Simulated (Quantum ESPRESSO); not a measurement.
# Counting the atoms in a cell of KCrF₃

KCrF₃ in the cubic space group Pm3̄m, a = 4.120 Å. Cell and atoms were relaxed with PBEsol in Quantum ESPRESSO.

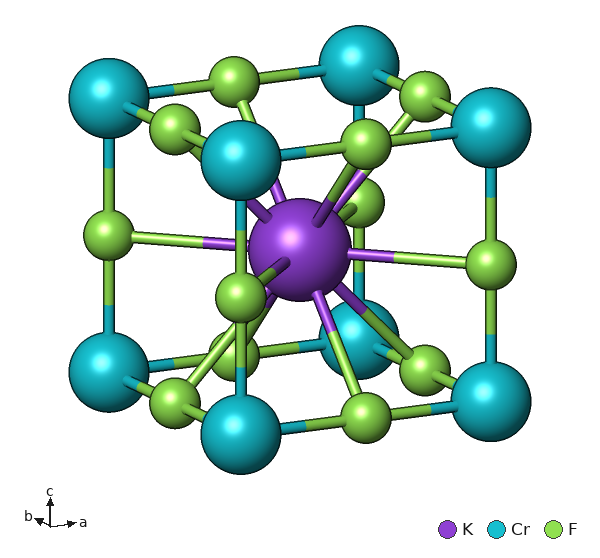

The picture shows more atoms than one cell owns: a corner is shared by eight cells, an edge by four and a face by two. That gives:

| element | place | drawn | share of each | atoms |
| --- | --- | --- | --- | --- |
| K | inside | 1 | 1 | 1 |
| Cr | at a corner | 8 | 1/8 | 1 |
| F | on an edge | 12 | 1/4 | 3 |

So the cell holds 1 K, 1 Cr and 3 F, which is one formula unit of KCrF₃.

Its volume is 69.92 Å³ and the atoms in it weigh 148.09 u, so the density is 148.09 × 1.6605 / 69.92 = 3.52 g/cm³.

The run (Quantum ESPRESSO's pw.x, cell relaxation, PBEsol, spin-polarised, KCrF3, 10 atoms, k-mesh 6×6×6, cutoff 612.3 eV) took 27 min on 4 MPI ranks of Arm Neoverse V2, shared host.

[This study's Quantum ESPRESSO runs used version 7.5.]
